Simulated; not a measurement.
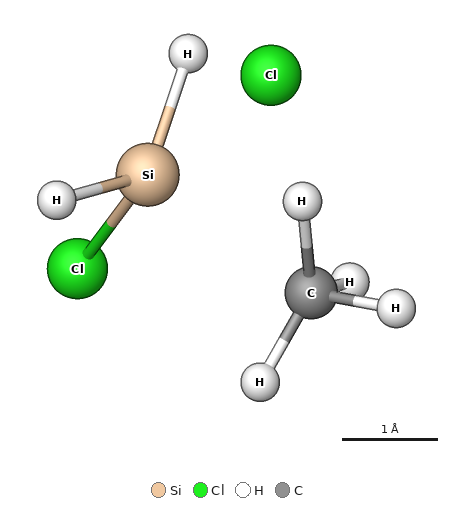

Figure 1. The structure as given in the input (ball-and-stick view, seen at a tilt).

# Geometry relaxation of CH$_{6}$Cl$_{2}$Si

- system: CH$_{6}$Cl$_{2}$Si
- method: RKS PBE0-D4/def2-SVP

The input holds or restrains some coordinates. Figures and captions count atoms from 1; the log counts them from 0 in places.

The input
```yaml
crystal:
  periodic: [false, false, false]
  atoms:
    - {symbol: Si, position_ang: [-0.437600, -0.772700, -0.665300]}
    - {symbol: Cl, position_ang: [0.987700, -1.696500, 1.488400]}
    - {symbol: H, position_ang: [0.686300, -1.393900, -1.324600]}
    - {symbol: H, position_ang: [-1.484900, -1.396500, 0.107700]}
    - {symbol: Cl, position_ang: [-1.426100, 0.195700, -2.163200]}
    - {symbol: H, position_ang: [0.615300, -0.127300, 0.932600]}
    - {symbol: C, position_ang: [0.240600, 0.977900, 0.368500]}
    - {symbol: H, position_ang: [0.810200, 1.346300, 1.237200]}
    - {symbol: H, position_ang: [-0.738300, 1.433100, 0.497100]}
    - {symbol: H, position_ang: [0.746800, 1.434000, -0.478400]}
basis:
  gaussian: {orbitals: def2-SVP}
hamiltonian: {xc: pbe0, dispersion: d4}
relax: {f_tol: 0.04, max_steps: 150, escape_saddle: false, constraints: [{distance: [0, 6]}, {distance: [1, 5]}, {distance: [0, 1]}, {distance: [5, 6]}]}
```

Run on 4 threads of Arm Neoverse V1, 23 GiB of memory available, shared host.

Command:
```bash
dft run in.yaml --threads 4 --pin off --events-out ev --progress --plain --max-ram 9574MiB
```

The program's output
```
Functional definition: PBE0
  name "PBE0"
  cite "Adamo & Barone, J. Chem. Phys. 110, 6158 (1999) doi:10.1063/1.478522"
  cite "Perdew, Burke & Ernzerhof, Phys. Rev. Lett. 77, 3865 (1996) doi:10.1103/PhysRevLett.77.3865"
  parent pbe
  parameter a = 0.25
  parameter kappa = 0.804
  parameter beta = 0.06672455060314922
  exchange = (1 - a)*pbe_x(kappa = kappa, mu = beta*pi^2/3) + a*exact_x
  correlation = pbe_c(beta = beta)
1011 factors; integrals over basis functions are off by at most 2.6e-4 eV
mean field evaluation 1: about -34030.3597 eV, gradient 3.7e1 eV
mean field evaluation 2: about -34029.8597 eV, gradient 3.7e1 eV
mean field evaluation 4: about -34033.5551 eV, gradient 1.1e0 eV
mean field evaluation 8: about -34033.5713 eV, gradient 1.5e-2 eV
mean field -34033.57125692 eV, -1250.7106749088 hartree, gradient 2.7e-5 eV, S^2 0.000000; 0 other end points of the search recorded, 0 dependent functions left out
the calculation of the forces begins
reference -34033.57128061 eV, -1250.7106757793 hartree; 30, 30 occupied and 68, 68 virtual orbitals, 1011 factors
relax step   1: F+E_penalty+E_count = -34033.77395489 eV  Δ(F+E_penalty+E_count) = +0.000e0 eV  max|allowed force component| = 6.492e-1 eV/Å  Δτ_max = 0.0000 Å  (25 SCF iters, accepted)
  distance Si 0 - C 6 held at 2.143198 Å   reaction = +1.2237e0 eV/Å
  distance Cl 1 - H 5 held at 1.705868 Å   reaction = +2.5383e-1 eV/Å
  distance Si 0 - Cl 1 held at 2.742865 Å   reaction = +5.5937e-1 eV/Å
  distance H 5 - C 6 held at 1.296177 Å   reaction = -7.4315e-1 eV/Å
these checks for a lower state are left out or cut short: starts, cluster_reference, orbital_swaps, neighbouring_geometries, increment
1011 factors; integrals over basis functions are off by at most 2.9e-4 eV
mean field evaluation 16: about -34033.6534 eV, gradient 6.4e-2 eV
mean field -34033.66419412 eV, -1250.7140902878 hartree, gradient 1.1e-5 eV, S^2 0.000000; 0 other end points of the search recorded, 0 dependent functions left out
the calculation of the forces begins
reference -34033.66421794 eV, -1250.7140911630 hartree; 30, 30 occupied and 68, 68 virtual orbitals, 1011 factors
relax step   2: F+E_penalty+E_count = -34033.86645030 eV  Δ(F+E_penalty+E_count) = -9.250e-2 eV  max|allowed force component| = 2.674e-1 eV/Å  Δτ_max = 0.0913 Å  (28 SCF iters, accepted)
  distance Si 0 - C 6 held at 2.143198 Å   reaction = +9.7396e-1 eV/Å
  distance Cl 1 - H 5 held at 1.705868 Å   reaction = +3.9367e-1 eV/Å
  distance Si 0 - Cl 1 held at 2.742865 Å   reaction = +1.8289e-1 eV/Å
  distance H 5 - C 6 held at 1.296177 Å   reaction = -7.7831e-1 eV/Å
these checks for a lower state are left out or cut short: starts, cluster_reference, orbital_swaps, neighbouring_geometries, increment
1011 factors; integrals over basis functions are off by at most 2.9e-4 eV
mean field -34033.67468585 eV, -1250.7144758517 hartree, gradient 1.1e-5 eV, S^2 0.000000; 0 other end points of the search recorded, 0 dependent functions left out
the calculation of the forces begins
reference -34033.67470972 eV, -1250.7144767289 hartree; 30, 30 occupied and 68, 68 virtual orbitals, 1011 factors
relax step   3: F+E_penalty+E_count = -34033.87678997 eV  Δ(F+E_penalty+E_count) = -1.034e-2 eV  max|allowed force component| = 7.404e-2 eV/Å  Δτ_max = 0.0288 Å  (27 SCF iters, accepted)
  distance Si 0 - C 6 held at 2.143198 Å   reaction = +9.0700e-1 eV/Å
  distance Cl 1 - H 5 held at 1.705868 Å   reaction = +4.7643e-1 eV/Å
  distance Si 0 - Cl 1 held at 2.742865 Å   reaction = +1.7522e-1 eV/Å
  distance H 5 - C 6 held at 1.296177 Å   reaction = -6.9123e-1 eV/Å
these checks for a lower state are left out or cut short: starts, cluster_reference, orbital_swaps, neighbouring_geometries, increment
1011 factors; integrals over basis functions are off by at most 2.9e-4 eV
mean field evaluation 32: about -34033.6753 eV, gradient 6.0e-4 eV
mean field -34033.67528415 eV, -1250.7144978388 hartree, gradient 1.3e-5 eV, S^2 0.000000; 0 other end points of the search recorded, 0 dependent functions left out
the calculation of the forces begins
reference -34033.67530799 eV, -1250.7144987149 hartree; 30, 30 occupied and 68, 68 virtual orbitals, 1011 factors
relax step   4: F+E_penalty+E_count = -34033.87759546 eV  Δ(F+E_penalty+E_count) = -8.055e-4 eV  max|allowed force component| = 2.058e-2 eV/Å  Δτ_max = 0.0114 Å  (22 SCF iters, accepted)
```

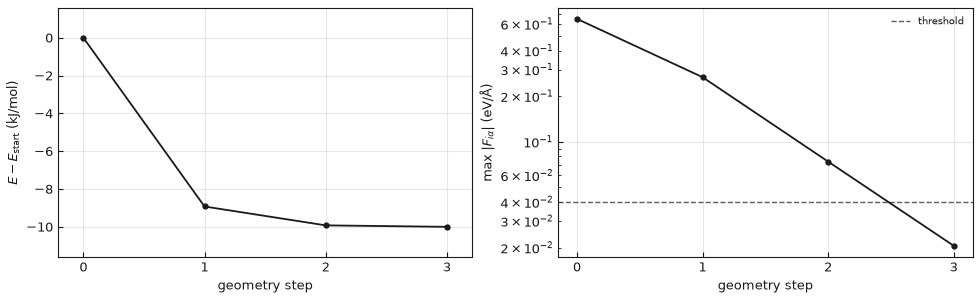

Figure 2. Progress of the restrained relaxation, step by step (the first geometry is step 0 here and step 1 in the log).

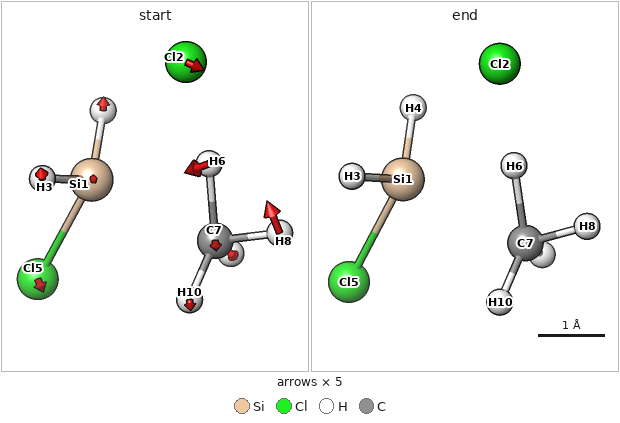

Figure 3. Before (left) and after (right) the restrained relaxation, at one scale (ball-and-stick view, seen at a tilt). The red arrows give the displacements, magnified 5 times. The energy falls by 10.00 kJ/mol in 3 geometry steps. Largest force component left free by the constraints: 0.65 eV/Å at the start, 0.021 eV/Å at the end. The atom that moves furthest after the best rigid fit is H8 (0.11 Å). Largest moves by element: H 0.11 Å, Cl 0.07 Å, C 0.04 Å, Si 0.02 Å. Among the contacts that change: Si1–Cl5 2.039 → 2.089 Å, Si1–H3 1.444 → 1.471 Å, C7–H10 1.087 → 1.099 Å, C7–H8 1.102 → 1.108 Å. Among the angles that change: H6–C7–H8 78.0° → 74.2°, H8–C7–H9 103.4° → 106.8°, H3–Si1–H4 128.6° → 126.1°. (Atoms are counted from 1 in the order of the input.)

```
  distance Si 0 - C 6 held at 2.143198 Å   reaction = +9.6147e-1 eV/Å
  distance Cl 1 - H 5 held at 1.705868 Å   reaction = +4.8543e-1 eV/Å
  distance Si 0 - Cl 1 held at 2.742865 Å   reaction = +1.7502e-1 eV/Å
  distance H 5 - C 6 held at 1.296177 Å   reaction = -6.5650e-1 eV/Å
1011 factors; integrals over basis functions are off by at most 2.9e-4 eV
mean field -34033.67528415 eV, -1250.7144978388 hartree, gradient 1.3e-5 eV, S^2 0.000000; 1 other end points of the search recorded, 0 dependent functions left out
the calculation of the forces begins
reference -34033.67530799 eV, -1250.7144987149 hartree; 30, 30 occupied and 68, 68 virtual orbitals, 1011 factors
Total energy: -34033.87761931 eV, -1250.7219335187 hartree
Atom 0 at    -0.425151    -0.768779    -0.646751 Å, force     0.386633     0.752573     0.588154 eV/Å
Atom 1 at     1.007751    -1.643501     1.522342 Å, force    -0.218132     0.489624    -0.328888 eV/Å
Atom 2 at     0.709352    -1.430005    -1.310810 Å, force    -0.008034    -0.000014     0.003924 eV/Å
Atom 3 at    -1.480395    -1.434022     0.133772 Å, force     0.006668    -0.000084    -0.005954 eV/Å
Atom 4 at    -1.432589     0.243452    -2.171274 Å, force     0.006005    -0.001000     0.009030 eV/Å
Atom 5 at     0.562718    -0.138931     0.852866 Å, force     0.289164    -1.009457     0.436050 eV/Å
Atom 6 at     0.230814     1.009935     0.352842 Å, force    -0.459361    -0.207916    -0.697705 eV/Å
Atom 7 at     0.826066     1.235790     1.259556 Å, force    -0.013159    -0.000030    -0.020578 eV/Å
Atom 8 at    -0.759543     1.461971     0.503348 Å, force     0.018606    -0.012028    -0.000718 eV/Å
Atom 9 at     0.760977     1.464190    -0.495890 Å, force    -0.008389    -0.011667     0.016684 eV/Å
Dipole moment:    -0.152734     0.586677    -0.229363 e Å
```

Trajectory as extended XYZ (Å, eV, eV/Å), 4 frames, from step=1 to step=4
```
10
Properties=species:S:1:pos:R:3:forces:R:3 step=1 energy=-34033.77395
Si   -0.4376   -0.7727   -0.6653    0.8949   0.9166   1.3571
Cl    0.9877   -1.6965    1.4884   -0.1278   0.5438  -0.1881
H     0.6863   -1.3939   -1.3246    0.4640  -0.3120  -0.1926
H    -1.4849   -1.3965    0.1077   -0.3605  -0.3156   0.3513
Cl   -1.4261    0.1957   -2.1632   -0.4299   0.5024  -0.6492
H     0.6153   -0.1273    0.9326    0.0679  -1.0709   0.1021
C     0.2406    0.9779    0.3685   -0.4525  -0.1773  -0.6826
H     0.8102    1.3463    1.2372    0.1761  -0.2818   0.2647
H    -0.7383    1.4331    0.4971   -0.4744   0.0932   0.0545
H     0.7468    1.4340   -0.4784    0.2421   0.1015  -0.4171
10
Properties=species:S:1:pos:R:3:forces:R:3 step=2 energy=-34033.86645
Si   -0.4333   -0.7765   -0.6588    0.4459   1.0133   0.6774
Cl    0.9977   -1.6660    1.5056   -0.1786   0.5046  -0.2675
H     0.7195   -1.4224   -1.2899    0.0444  -0.0707  -0.1280
H    -1.4654   -1.4261    0.1519   -0.1349  -0.0710  -0.0099
Cl   -1.4378    0.2478   -2.1792    0.0281  -0.0842   0.0431
H     0.5664   -0.1478    0.8583    0.2676  -0.9901   0.4024
C     0.2285    0.9953    0.3492   -0.3922   0.0709  -0.5925
H     0.8201    1.2601    1.2520   -0.0414  -0.1778  -0.0642
H    -0.7529    1.4668    0.5009   -0.0448  -0.0977  -0.0133
H     0.7572    1.4689   -0.4901    0.0057  -0.0972  -0.0475
10
Properties=species:S:1:pos:R:3:forces:R:3 step=3 energy=-34033.87679
Si   -0.4248   -0.7692   -0.6462    0.3645   0.7419   0.5560
Cl    1.0080   -1.6452    1.5225   -0.2243   0.4980  -0.3382
H     0.7087   -1.4292   -1.3151   -0.0130   0.0045   0.0267
H    -1.4840   -1.4332    0.1317    0.0298   0.0046  -0.0020
Cl   -1.4360    0.2338   -2.1762    0.0220   0.0086   0.0332
H     0.5635   -0.1400    0.8540    0.2954  -1.0082   0.4456
C     0.2317    1.0089    0.3541   -0.4496  -0.1054  -0.6829
H     0.8276    1.2378    1.2624   -0.0480  -0.0354  -0.0740
H    -0.7574    1.4671    0.5056    0.0496  -0.0545  -0.0071
H     0.7627    1.4692   -0.4928   -0.0265  -0.0541   0.0428
10
Properties=species:S:1:pos:R:3:forces:R:3 step=4 energy=-34033.87759
Si   -0.4252   -0.7688   -0.6468    0.3866   0.7526   0.5882
Cl    1.0078   -1.6435    1.5223   -0.2181   0.4896  -0.3289
H     0.7094   -1.4300   -1.3108   -0.0080   0.0000   0.0039
H    -1.4804   -1.4340    0.1338    0.0067  -0.0001  -0.0060
Cl   -1.4326    0.2435   -2.1713    0.0060  -0.0010   0.0090
H     0.5627   -0.1389    0.8529    0.2892  -1.0095   0.4360
C     0.2308    1.0099    0.3528   -0.4594  -0.2079  -0.6977
H     0.8261    1.2358    1.2596   -0.0132   0.0000  -0.0206
H    -0.7595    1.4620    0.5033    0.0186  -0.0120  -0.0007
H     0.7610    1.4642   -0.4959   -0.0084  -0.0117   0.0167
```

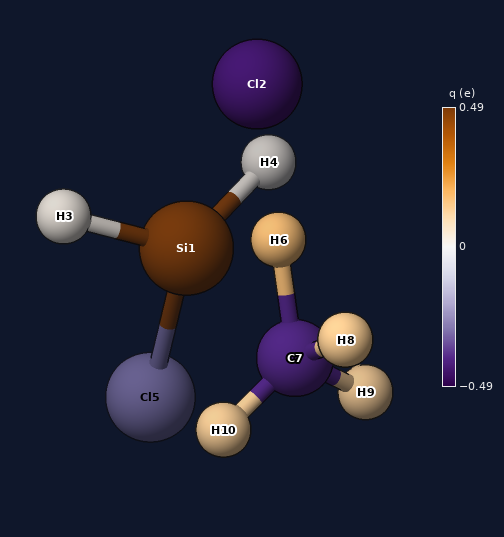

Figure 4. Mulliken charges, as the colour of each atom (ball-and-stick view, seen at a tilt; atoms are numbered from 1 in the order of the input). By element: Si +0.47, Cl −0.43 to −0.28, H +0.03 to +0.17 and C −0.39 e.

Summary

| quantity | value |
| --- | --- |
| outcome | converged under the restraints of the input |
| total energy | −34033.8776 eV |
| mean-field energy | −34033.6753 eV |
| dispersion energy | −0.2023 eV |
| SCF solution under orbital rotations | stable |
| largest force (length of the vector) at the end, held atoms and coordinates included | 1.137 eV/Å |
| dipole moment | 3.11 D |
| wall time | 7.5 s (CPU time 26 s) |
| peak memory | 0.21 GiB |
